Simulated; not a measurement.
# Sn3PN: one candidate of a structure search, part 2 of 2

Where does this trial cell of Sn3PN go when cell and atoms are let free?

DFT PBE, scalar-relativistic, plane waves, PAW.

### 4 Relaxation on the finer mesh

The end of the coarse run is made exact in the group found at a tolerance of 0.06 Å and reduced to its primitive cell.

Input file input.yaml:

```yaml
crystal:
  lattice:
    - [5.0975254973, 0.0, 0.0]
    - [0.0, 5.0975254973, 0.0]
    - [0.0, 0.0, 5.0975254973]
  atoms:
    - { symbol: Sn, position: [0.5, 0.0, 0.5] }
    - { symbol: Sn, position: [0.0, 0.5, 0.5] }
    - { symbol: Sn, position: [0.5, 0.5, 0.0] }
    - { symbol: P, position: [0.5, 0.5, 0.5] }
    - { symbol: "N", position: [0.0, 0.0, 0.0] }
basis:
  ecutwfc: 420
kpoints:
  mp_grid: { grid: [8, 8, 8] }
hamiltonian:
  xc: pbe
scf:
  occupations: { method: gaussian, width: 0.1 }
output:
  forces: true
  stress: true
  eigenvalues: true
relax:
  adjacent_minimum: "off"
  f_tol: 0.01
  max_steps: 80
  cell: { stress_tol: 0.05 }
```

Started as:

```
dft run input.yaml --threads 1 --pin off --max-ram 2560MiB --backend cpu --events-out ev --progress --plain --runs-dir out
```

Log:

```text
Warning: RAYON_NUM_THREADS=1 ignored (pool sized by the plan → 1); use --threads N
Engine: dft, aarch64-unknown-linux-gnu
Pseudopotentials: kind: paw
Pseudopotential: Sn, paw, valence charge 14, recommended cutoff 420 eV (normal), Sn.paw
Pseudopotential: P, paw, valence charge 5, recommended cutoff 420 eV (normal), P.paw
Pseudopotential: N, paw, valence charge 5, recommended cutoff 420 eV (normal), N.paw
Functional definition: PBE
  parameter kappa = 0.804
  parameter beta = 0.06672455060314922
  exchange = pbe_x(kappa = kappa, mu = beta*pi^2/3)
  correlation = pbe_c(beta = beta)
Crystal: 5 atoms, lattice volume = 132.458 Å³
Basis set: ecut = 420 eV, 2553 PW (Γ), exchange–correlation on 72×72×72 points (8 copies of the dense FFT grid, shifted against one another)
Bands: 32, of which v1, the nominal top of the filled ones, is band 26 counted from 1 (25 counted from 0)
Symmetry: 48 space group operations
Space group: Pm-3m (ITA 221), of the structure as read, at distance tolerance 5.1e-5 Å
k-points: 35 of 512
Non-local potential: Sn, projectors of the file, l = 0: 2, l = 1: 2, l = 2: 2, l = 3: 2
Non-local potential: P, projectors of the file, l = 0: 2, l = 1: 2, l = 2: 2
Non-local potential: N, projectors of the file, l = 0: 2, l = 1: 2, l = 2: 1
PAW form: soft (Blöchl's): semilocal exchange-correlation on the pseudo side does not see the compensation charge
PAW one-centre angular grid: Sn, 590 points (default); XC on 64 Gauss nodes
PAW one-centre angular grid: P, 110 points (default); XC on 64 Gauss nodes
PAW one-centre angular grid: N, 110 points (default); XC on 64 Gauss nodes
Initial density: superposition of atomic densities (neutral atoms: chi_scale 0, normalization atom), corrected by the library's trained network
Initial wavefunctions: pseudopotential atomic-orbital guess
Functional: x = pbe(κ = 0.804, μ = 0.2195149727645171), c = pbe(β = 0.06672455060314922)
SCF iter   1: F=—  HF=-19204.968321 eV  |F-HF|=—  |Δ(HF+E_count)|=         —  Δρ=5.93e-3  dr2=9.35e-2  ethr=1.77e-3  ⟨swp⟩=8.1  Hψ=5289  notcnv=0
preconditioner: auto → Kerker (q_TF=auto, 2.335 Å⁻¹)  [metal: Δε(μ)=0.042 eV  Ē_g=16.425 eV  σ=0.100 eV  W_gap=0.23  n_scr=26 (ndim 8)  ℏωp=23.3 eV  f_vac=0.000  D(μ)=3.24/eV (n_scr^D=18)]
SCF iter   2: F=—  HF=-19204.959774 eV  |F-HF|=—  |Δ(HF+E_count)|=   8.55e-3  Δρ=3.17e-3  dr2=2.67e-2  ethr=1.80e-4  ⟨swp⟩=1.9  Hψ=1549  notcnv=0
SCF iter   3: F=—  HF=-19204.958634 eV  |F-HF|=—  |Δ(HF+E_count)|=   1.14e-3  Δρ=6.18e-4  dr2=5.67e-4  ethr=5.13e-5  ⟨swp⟩=1.9  Hψ=1170  notcnv=0
SCF iter   4: F=—  HF=-19204.958460 eV  |F-HF|=—  |Δ(HF+E_count)|=   1.74e-4  Δρ=3.03e-4  dr2=1.98e-4  ethr=1.09e-6  ⟨swp⟩=2.1  Hψ=1919  notcnv=0
SCF iter   5: F=—  HF=-19204.958465 eV  |F-HF|=—  |Δ(HF+E_count)|=   4.56e-6  Δρ=1.57e-4  dr2=3.63e-5  ethr=3.81e-7  ⟨swp⟩=2.0  Hψ=1983  notcnv=0
SCF iter   6: F=—  HF=-19204.958469 eV  |F-HF|=—  |Δ(HF+E_count)|=   4.48e-6  Δρ=3.28e-5  dr2=2.07e-6  ethr=6.99e-8  ⟨swp⟩=2.0  Hψ=1917  notcnv=0
SCF iter   7: F=-19204.958470 eV  HF=-19204.958470 eV  |F-HF|=2.50e-8  |Δ(HF+E_count)|=   3.21e-7  Δρ=6.05e-6  dr2=6.00e-8  ethr=1.92e-10  ⟨swp⟩=9.5  Hψ=6472  notcnv=0
SCF 1 converged in 7 iterations: F = -19204.958470 eV  dr2 = 6.00e-8
relax step   1: F+E_penalty+E_count = -19204.95846959 eV  Δ(F+E_penalty+E_count) = +0.000e0 eV  max|allowed force component| = 5.490e-29 eV/Å  Δτ_max = 0.0000 Å  P = +1.890 GPa  Ω = 132.458 Å³  (7 SCF iters, dr2 threshold 1.00e-7 eV, accepted)
Crystal: 5 atoms, lattice volume = 138.855 Å³
Basis set: ecut = 420 eV, 2721 PW (Γ), exchange–correlation on 72×72×72 points (8 copies of the dense FFT grid, shifted against one another)
Initial density: handed on by an earlier stage of this run
Initial wavefunctions: those handed on with the density
iter 1 solved again at ethr=1.59e-4 eV; its pass at ethr=3.10e-3 eV (dr2=8.27e-2 eV) is discarded
SCF iter   1: F=—  HF=-19204.998060 eV  |F-HF|=—  |Δ(HF+E_count)|=         —  Δρ=4.81e-3  dr2=8.22e-2  ethr=1.59e-4  ⟨swp⟩=1.9  Hψ=6264  notcnv=0
preconditioner: auto → Kerker (q_TF=auto, 2.316 Å⁻¹)  [metal: Δε(μ)=0.016 eV  Ē_g=16.274 eV  σ=0.100 eV  W_gap=0.09  n_scr=26 (ndim 8)  ℏωp=22.7 eV  f_vac=0.000  D(μ)=3.89/eV (n_scr^D=26)]
SCF iter   2: F=—  HF=-19204.993763 eV  |F-HF|=—  |Δ(HF+E_count)|=   4.30e-3  Δρ=2.42e-3  dr2=2.16e-2  ethr=1.58e-4  ⟨swp⟩=1.1  Hψ=1124  notcnv=0
SCF iter   3: F=—  HF=-19204.991953 eV  |F-HF|=—  |Δ(HF+E_count)|=   1.81e-3  Δρ=2.91e-4  dr2=2.30e-4  ethr=4.15e-5  ⟨swp⟩=1.7  Hψ=1190  notcnv=0
SCF iter   4: F=—  HF=-19204.991954 eV  |F-HF|=—  |Δ(HF+E_count)|=   8.10e-7  Δρ=6.72e-5  dr2=8.52e-6  ethr=4.42e-7  ⟨swp⟩=2.6  Hψ=1533  notcnv=0
SCF iter   5: F=—  HF=-19204.991956 eV  |F-HF|=—  |Δ(HF+E_count)|=   1.97e-6  Δρ=2.03e-5  dr2=1.42e-6  ethr=1.64e-8  ⟨swp⟩=2.2  Hψ=1477  notcnv=0
SCF iter   6: F=-19204.991956 eV  HF=-19204.991956 eV  |F-HF|=4.38e-8  |Δ(HF+E_count)|=   1.26e-7  Δρ=7.86e-6  dr2=1.49e-7  ethr=9.62e-10  ⟨swp⟩=7.2  Hψ=4931  notcnv=0
SCF 2 converged in 6 iterations: F = -19204.991956 eV  dr2 = 1.49e-7
relax step   2: F+E_penalty+E_count = -19204.99195598 eV  Δ(F+E_penalty+E_count) = -3.349e-2 eV  max|allowed force component| = 8.533e-30 eV/Å  Δτ_max = 0.0000 Å  P = +0.053 GPa  Ω = 138.855 Å³  energy of the carried Pulay correction = -3.696e-3 eV  (6 SCF iters, dr2 threshold 5.00e-7 eV, accepted)
Crystal: 5 atoms, lattice volume = 139.047 Å³
iter 1 solved again at ethr=1.28e-7 eV; its pass at ethr=3.10e-3 eV (dr2=6.68e-5 eV) is discarded
SCF iter   1: F=—  HF=-19204.991890 eV  |F-HF|=—  |Δ(HF+E_count)|=         —  Δρ=1.38e-4  dr2=6.89e-5  ethr=1.28e-7  ⟨swp⟩=2.4  Hψ=5890  notcnv=0
preconditioner: auto → Kerker (q_TF=auto, 2.316 Å⁻¹)  [metal: Δε(μ)=0.017 eV  Ē_g=16.272 eV  σ=0.100 eV  W_gap=0.10  n_scr=26 (ndim 8)  ℏωp=22.7 eV  f_vac=0.000  D(μ)=3.44/eV (n_scr^D=26)]
SCF iter   2: F=—  HF=-19204.991890 eV  |F-HF|=—  |Δ(HF+E_count)|=   1.82e-7  Δρ=6.78e-5  dr2=1.81e-5  ethr=1.28e-7  ⟨swp⟩=1.0  Hψ=1121  notcnv=0
SCF iter   3: F=—  HF=-19204.991884 eV  |F-HF|=—  |Δ(HF+E_count)|=   6.75e-6  Δρ=8.93e-6  dr2=2.51e-7  ethr=3.49e-8  ⟨swp⟩=1.6  Hψ=1171  notcnv=0
SCF iter   4: F=—  HF=-19204.991881 eV  |F-HF|=—  |Δ(HF+E_count)|=   2.23e-6  Δρ=2.60e-6  dr2=2.03e-8  ethr=4.83e-10  ⟨swp⟩=2.5  Hψ=1503  notcnv=0
iter 5 did not close the SCF: its close was put off for the readings that it lacked (scf_convergence_deferred on its scf_iter line)
SCF iter   5: F=-19204.991881 eV  HF=-19204.991881 eV  |F-HF|=6.77e-10  |Δ(HF+E_count)|=  2.22e-10  Δρ=1.21e-6  dr2=2.75e-9  ethr=3.90e-11  ⟨swp⟩=2.0  Hψ=1952  notcnv=0
SCF iter   6: F=-19204.991881 eV  HF=-19204.991881 eV  |F-HF|=5.46e-11  |Δ(HF+E_count)|=  9.50e-10  Δρ=3.93e-7  dr2=3.09e-10  ethr=5.28e-12  ⟨swp⟩=3.6  Hψ=4503  notcnv=0
SCF 3 converged in 6 iterations: F = -19204.991881 eV  dr2 = 3.09e-10
relax step   3: F+E_penalty+E_count = -19204.99188142 eV  Δ(F+E_penalty+E_count) = +7.456e-5 eV  max|allowed force component| = 1.201e-28 eV/Å  Δτ_max = 0.0000 Å  P = +0.004 GPa  Ω = 139.047 Å³  energy of the carried Pulay correction = -3.804e-3 eV  (6 SCF iters, dr2 threshold 6.95e-9 eV, accepted)
Initial wavefunctions: pseudopotential atomic-orbital guess (no wavefunctions were taken with the density)
iter 1 solved again at ethr=1.36e-6 eV; its pass at ethr=3.10e-3 eV (dr2=7.05e-4 eV) is discarded
SCF iter   1: F=—  HF=-19204.996331 eV  |F-HF|=—  |Δ(HF+E_count)|=         —  Δρ=1.28e-4  dr2=1.45e-5  ethr=1.36e-6  ⟨swp⟩=3.2  Hψ=7905  notcnv=0
preconditioner: auto → Kerker (q_TF=auto, 2.316 Å⁻¹)  [metal: Δε(μ)=0.016 eV  Ē_g=16.271 eV  σ=0.100 eV  W_gap=0.09  n_scr=26 (ndim 8)  ℏωp=22.7 eV  f_vac=0.000  D(μ)=3.43/eV (n_scr^D=26)]
SCF iter   2: F=—  HF=-19204.996336 eV  |F-HF|=—  |Δ(HF+E_count)|=   5.33e-6  Δρ=6.08e-5  dr2=2.48e-6  ethr=2.80e-8  ⟨swp⟩=2.2  Hψ=1489  notcnv=0
SCF iter   3: F=—  HF=-19204.996336 eV  |F-HF|=—  |Δ(HF+E_count)|=   3.76e-7  Δρ=7.51e-6  dr2=1.09e-8  ethr=4.77e-9  ⟨swp⟩=2.0  Hψ=1456  notcnv=0
SCF iter   4: F=—  HF=-19204.996336 eV  |F-HF|=—  |Δ(HF+E_count)|=   9.14e-8  Δρ=2.25e-6  dr2=3.05e-9  ethr=2.10e-11  ⟨swp⟩=3.0  Hψ=2162  notcnv=0
SCF iter   5: F=—  HF=-19204.996337 eV  |F-HF|=—  |Δ(HF+E_count)|=   7.66e-9  Δρ=4.44e-7  dr2=2.09e-10  ethr=5.87e-12  ⟨swp⟩=2.0  Hψ=1462  notcnv=0
SCF iter   6: F=-19204.996337 eV  HF=-19204.996337 eV  |F-HF|=7.28e-12  |Δ(HF+E_count)|=  1.78e-10  Δρ=6.42e-8  dr2=4.66e-12  ethr=1.00e-12  ⟨swp⟩=6.3  Hψ=4509  notcnv=0
SCF 4 converged in 6 iterations: F = -19204.996337 eV  dr2 = 4.66e-12
relax step   4: F+E_penalty+E_count = -19204.99633651 eV  Δ(F+E_penalty+E_count) = -4.455e-3 eV  max|allowed force component| = 4.560e-29 eV/Å  Δτ_max = 0.0000 Å  P = +0.036 GPa  Ω = 139.047 Å³  stress off target by 3.62e-2 GPa  SCF on the basis re-selected at this cell (its energy is not comparable with the rows above)  (6 SCF iters)
basis re-selected at this cell: Δ(F+E_penalty+E_count) = -4.455e-3 eV, ΔP = +0.032 GPa vs the last step (what re-selecting the basis moved, of the pressure what is left beyond the Pulay correction that the steps carried, after the strain that the cell walked since its last selection, with what the two solves' SCF thresholds leave and, on support functions, any second-order correction that the steps lacked; it is no measure of the basis error at this ecutwfc). This SCF's stress stands 3.62e-2 GPa from its target on what of the cell is left free (relax.cell.stress_tol is 5.00e-2 GPa) and its largest allowed force component is 4.56e-29 eV/Å (relax.f_tol is 1.00e-2 eV/Å): within both
SCF converged after 6 iterations
Free energy (F): -19204.996337 eV
Harris-Foulkes:  -19204.996337 eV  (|F-HF|=7.28e-12)
Internal energy: -19204.979197 eV  (E = F + TS)
E sigma→0 (E₀):  -19204.987767 eV
Entropy (-TS):   -0.017140 eV (-3.428 meV/atom)
Fermi energy:    6.520759 eV
--- Per-component energies (eV) ---
  E_band       = -418.694434
  E_kinetic    = 743.424698
  E_local      = -3653.099182  (includes V_loc(G=0)·N_el)
  E_nonlocal   = -16.691444
  E_hartree    = 2002.499102
  E_xc         = -1264.629445
  E_vxc        = -418.003934  (∫ρ·V_xc dr)
  E_paw        = -13097.008645  (= ΣΔE_a)
  E_vpaw       = -1079.322882  (= ΣTr[D̂ρ^β])
  E_aug_tail   = 0.000077  (compensation charges beyond the density's cutoff)
  E_ewald      = -3919.474357
  E_smearing   = -0.017140  (= −TS)
  E_closure    = 0.000000  (closes the sum)
  Σ components = -19204.996337   (vs F -19204.996337, Δ=0.00e0)
--- Forces (eV/Å), atoms counted from 1 ---
  atom   1  Sn    -0.00000000    -0.00000000    -0.00000000
  atom   2  Sn    -0.00000000     0.00000000     0.00000000
  atom   3  Sn     0.00000000    -0.00000000     0.00000000
  atom   4  P     -0.00000000     0.00000000    -0.00000000
  atom   5  N      0.00000000    -0.00000000    -0.00000000
  max |Σ_I F_I| component: 2.45e-29 eV/Å
--- Stress (GPa, compression-positive) ---
        0.036191       0.000000      -0.000000
        0.000000       0.036191      -0.000000
       -0.000000      -0.000000       0.036191
  P = ⅓ Tr σ = 0.0362 GPa (0.362 kbar)
--- Band table (eV; the first three rows and the last of 35) ---
  k-point 0: bands = ["-15.2295", "-15.1291", "-15.1291", "-15.1291", "-15.1257", "-15.1257", "-15.0914", "-15.0914", "-15.0914", "-15.0803", "-15.0803", "-15.0745", "-15.0190", "-15.0190", "-15.0190", "-5.9999", "-4.9398", "0.9185", "0.9185", "1.3223", "1.3223", "1.3223", "2.0371", "5.8147", "5.8147", "5.8147", "8.5931", "8.5931", "8.5931", "9.1271", "9.1271", "9.1271"]
  k-point 1: bands = ["-15.2239", "-15.1284", "-15.1256", "-15.1254", "-15.1254", "-15.1240", "-15.0921", "-15.0912", "-15.0912", "-15.0839", "-15.0802", "-15.0761", "-15.0231", "-15.0231", "-15.0190", "-5.9612", "-4.9525", "0.0513", "0.9339", "1.3602", "1.3602", "1.6132", "2.8140", "5.7907", "5.7907", "5.8909", "8.3430", "8.3430", "8.3527", "8.9037", "8.9889", "8.9889"]
  k-point 2: bands = ["-15.2089", "-15.1267", "-15.1252", "-15.1191", "-15.1155", "-15.1155", "-15.0942", "-15.0937", "-15.0903", "-15.0903", "-15.0810", "-15.0798", "-15.0348", "-15.0348", "-15.0190", "-5.8561", "-4.9925", "-0.8079", "0.9721", "1.4572", "1.4572", "1.5894", "4.3116", "5.7029", "5.7029", "6.1121", "7.8864", "7.9159", "7.9159", "8.4032", "8.7777", "8.7777"]
  k-point 34: bands = ["-15.1398", "-15.1398", "-15.1398", "-15.1234", "-15.1234", "-15.1234", "-15.1172", "-15.0869", "-15.0869", "-15.0637", "-15.0637", "-15.0637", "-15.0424", "-15.0424", "-15.0424", "-5.1835", "-5.0331", "-1.2683", "-1.2683", "-1.2683", "3.8355", "3.8355", "3.8355", "7.2188", "7.2188", "7.2188", "7.9033", "7.9033", "7.9033", "8.5336", "8.5336", "9.9408"]
--- Relaxed structure (3 steps of the walk, 3 accepted, 1 SCFs on fresh bases) ---
  F+E_penalty+E_count = -19204.99633651 eV   max|allowed force component| = 4.560e-29 eV/Å   (the final SCF, on the basis selected at the relaxed cell)
  cell:  # Å, volume = 139.0473 Å³
    - [5.180688936207632, -6.419766481290786e-35, 6.419766481290786e-35]
    - [-6.419766481290786e-35, 5.180688936207632, 0.0]
    - [-4.49383653690355e-34, 0.0, 5.180688936207632]
  atoms:
    - { symbol: Sn, position: [0.5000000000000001, -8.658297949154374e-36, 0.5000000000000001] }
    - { symbol: Sn, position: [-1.0704804737116332e-35, 0.5000000000000001, 0.5000000000000001] }
    - { symbol: Sn, position: [0.5000000000000001, 0.5000000000000001, -5.273690569010346e-36] }
    - { symbol: P, position: [0.5000000000000001, 0.5000000000000001, 0.5000000000000001] }
    - { symbol: N, position: [9.004629867090583e-35, -6.29694396300132e-36, -5.273690569008915e-36] }
```

Run time: 38 s. Hardware: 1 thread of Arm Neoverse V1, shared host; peak memory 0.44 GiB.

Relaxation path:

| step | E - E(step 1) (eV/cell) | largest force component (eV/Å) | pressure (GPa) | volume (Å³) |
| --- | --- | --- | --- | --- |
| 1 | 0.0000 | 0.0000 | 1.89 | 132.46 |
| 2 | -0.0335 | 0.0000 | 0.05 | 138.85 |
| 3 | -0.0334 | 0.0000 | 0.00 | 139.05 |
| 4 | -0.0379 | 0.0000 | 0.04 | 139.05 |

Step 1 is the start. Step 4 repeats the geometry before it on a plane-wave basis chosen anew for that cell, so its energy need not be comparable with the rows above.

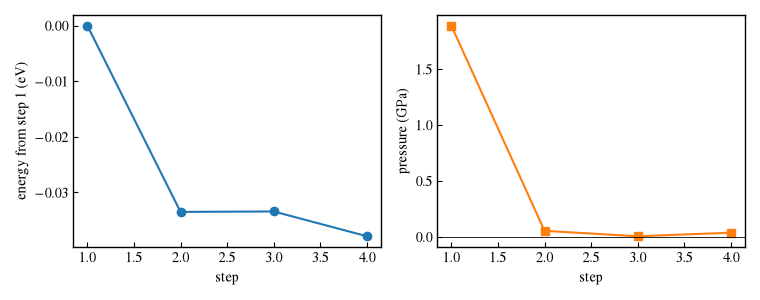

Energy and pressure along the relaxation.

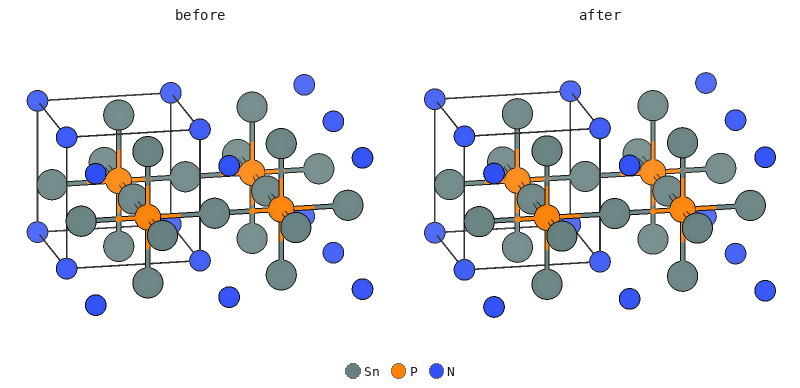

The structure before (left) and after (right) the relaxation, drawn at the same scale.

|  | before | after | change |
| --- | --- | --- | --- |
| a (Å) | 5.098 | 5.181 | +1.6 % |
| b (Å) | 5.098 | 5.181 | +1.6 % |
| c (Å) | 5.098 | 5.181 | +1.6 % |
| volume (Å³/atom) | 26.49 | 27.81 | +5.0 % |
| shortest distance (Å) | 2.549 | 2.590 | +1.6 % |
| space group (0.01 Å) | Pm-3m | Pm-3m | same |

The run keeps the 48 symmetry operations of the start, so it could not have lowered the symmetry.

### 5 Changed: ecutwfc 400 eV

input.yaml, as its differences from that of step 4:

```diff
@@ -12,3 +12,3 @@
 basis:
-  ecutwfc: 420
+  ecutwfc: "400 eV"
 kpoints:
@@ -21,4 +21,4 @@
   forces: true
+  eigenvalues: true
   stress: true
-  eigenvalues: true
 relax:
```

Started as:

```
dft run input.yaml --threads 1 --pin off --max-ram 2560MiB --backend cpu --events-out ev --progress --plain --runs-dir out
```

Log, cut to the lines that bear on the results:

```text
Warning: basis.ecutwfc = 400 eV is below the records' recommended 420 eV, and the density's cutoff is lower with it unless basis.ecutrho_ratio is high enough to keep the records' density cutoff: compare with a run at a higher cutoff
Warning: RAYON_NUM_THREADS=1 ignored (pool sized by the plan → 1); use --threads N
[...]
Pseudopotentials: kind: paw
Pseudopotential: Sn, paw, valence charge 14, recommended cutoff 420 eV (normal), Sn.paw
Pseudopotential: P, paw, valence charge 5, recommended cutoff 420 eV (normal), P.paw
Pseudopotential: N, paw, valence charge 5, recommended cutoff 420 eV (normal), N.paw
Functional definition: PBE
[...]
Crystal: 5 atoms, lattice volume = 132.458 Å³
Basis set: ecut = 400 eV, 2469 PW (Γ), exchange–correlation on 72×72×72 points (8 copies of the dense FFT grid, shifted against one another)
Bands: 32, of which v1, the nominal top of the filled ones, is band 26 counted from 1 (25 counted from 0)
Symmetry: 48 space group operations
[...]
  atom   4  P      0.00000000     0.00000000    -0.00000000
  atom   5  N      0.00000000    -0.00000000     0.00000000
[...]
--- Stress (GPa, compression-positive) ---
        0.008887       0.000000       0.000000
        0.000000       0.008887       0.000000
        0.000000       0.000000       0.008887
  P = ⅓ Tr σ = 0.0089 GPa (0.089 kbar)
--- Band table (eV; the first three rows and the last of 35) ---
[...]
--- Relaxed structure (3 steps of the walk, 3 accepted, 2 SCFs on fresh bases) ---
  F+E_penalty+E_count = -19204.98894295 eV   max|allowed force component| = 1.905e-29 eV/Å   (the final SCF, on the basis selected at the relaxed cell)
  cell:  # Å, volume = 139.1998 Å³
    - [5.182582159948962, -1.2197556314452495e-33, 0.0]
    - [-1.2197556314452495e-33, 5.182582159948962, -6.419766481290786e-34]
    - [0.0, -6.419766481290786e-34, 5.182582159948962]
  atoms:
    - { symbol: Sn, position: [0.5, -5.7459613662315134e-36, 0.5] }
    - { symbol: Sn, position: [1.9520526285137921e-35, 0.5, 0.5] }
    - { symbol: Sn, position: [0.5, 0.5, -5.2736905690008913e-36] }
    - { symbol: P, position: [0.5, 0.5, 0.5] }
    - { symbol: N, position: [6.926638359447417e-36, -4.958843370876747e-36, -5.273690569035259e-36] }
```

Wall time 48 s (1 thread of Arm Neoverse V1, shared host); peak memory 0.44 GiB.

```tsv
run	ending	energy change	pressure (GPa)	gap (eV)	force (eV/Å)	cycles	time
step 4	converged	0	0.0	0.00	0.00	-	38 s
variant	converged	+1.5 meV/atom	0.0	0.00	0.00	-	48 s
```

Changing the cutoff moves the energy by +1.5 meV/atom, and the final volume goes from 139.05 to 139.20 Å³. The lower cutoff gives the higher energy: the smaller basis describes the state less well. The log warns that the cutoff is under what these potentials recommend, so the shift is basis error.

### 6 Summary of results

The summary covers parts 1 to 2. Changes of volume or cell count from the first structure of part 1.

| quantity | value |
| --- | --- |
| symmetry at the end (tolerance 0.05 Å) | space group Pm-3m (No. 221) |
| conventional cell | a = 5.181 Å, b = 5.181 Å, c = 5.181 Å, α = 90.00°, β = 90.00°, γ = 90.00° |
| volume | 27.81 Å³/atom |
| energy over the elements (uncorrected; H, N, O, F and Cl as molecules), grey Sn, black P | +1.47 eV/atom |
| gap on the mesh | none (metal) |

In words: The space group Pm-3m (No. 221) is kept, and the volume per atom grows by 31.8 % from the first guess. The formation energy is positive, so the separate elements lie lower. No finished test with a distortion of lower symmetry is shown, so the end may be a saddle point.
